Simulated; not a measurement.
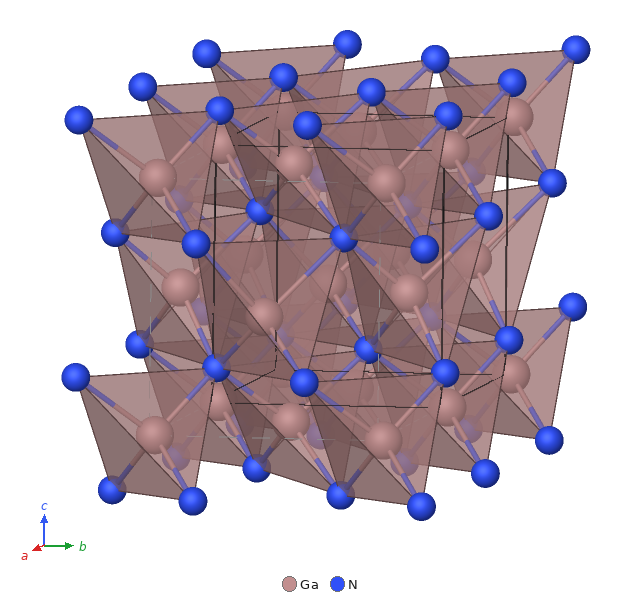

The crystal in a polyhedral representation, seen slightly off an axis. Solid lines give the simulation cell, repeated here 2×1×1 times. Some neighbours outside the box are added.

The run was set up as follows:
```yaml
crystal:
  lattice:
    - [4.3816418914, -0.0646500512, 0.1037286167]
    - [0.0646500512, -4.3363839624, -0.0412631976]
    - [-0.1037286167, -0.0412631976, -4.6893064256]
  atoms:
    - { symbol: Ga, position: [0.0030701996, 0.4981992938, 0.4710924732] }
    - { symbol: Ga, position: [0.5256063914, -0.0017439331, 0.5135549834] }
    - { symbol: Ga, position: [0.4945518202, 0.4794234618, -0.0020361171] }
    - { symbol: Ga, position: [-0.0218242466, 0.0193382269, -0.0016809056] }
    - { symbol: "N", position: [0.7461241565, 0.7713341725, 0.7503376424] }
    - { symbol: "N", position: [0.267737762, 0.2698198763, 0.7838818307] }
    - { symbol: "N", position: [0.2384009162, 0.7426151811, 0.2507587537] }
    - { symbol: "N", position: [0.7463330007, 0.2210137209, 0.2340913394] }
basis:
  ecutwfc: 500
kpoints:
  mp_grid: { grid: [6, 6, 6] }
hamiltonian:
  xc: r2scan
scf:
  occupations: { method: gaussian, width: 0.05 }
output:
  forces: true
  stress: true
  eigenvalues: true
```
Run as:
```sh
dft run input.yaml --threads 1 --pin off --max-ram 2560MiB --backend cpu --events-out ev --progress --plain --runs-dir out
```

Computational set-up: unnamed code, DFT r2SCAN, scalar-relativistic, plane waves, PAW, plane waves up to 500 eV, Brillouin-zone sampling on a 6×6×6 mesh, Gaussian smearing of 0.05 eV, no spin polarisation.

Is it conducting or gapped at this level?

Answer. A semiconductor at this level, with a gap of 1.77 eV on the k-mesh (the true edges may lie between mesh points, so the gap can be somewhat smaller).

What is the pressure at this volume?

Answer. The computed pressure is 13.4 GPa (compressed: it would expand). The stress isn't hydrostatic: its largest component is 16.6 GPa.

The initial geometry was a structure listed in the Materials Project. The cell was then strained or its atoms displaced on purpose. It went into a calculation with the program.

At this level of theory the cell isn't at rest (compressed, at 13 GPa and forces up to 5.3 eV/Å), so its distances can differ from those at equilibrium, the more so the softer the solid.

The r2SCAN single point behind this (8 atoms in its input) needed 70 s of wall time on one thread of Intel Xeon Platinum 8488C (Sapphire Rapids), with a peak memory of 0.75 GiB. The host was shared with other jobs. The program was a development build.
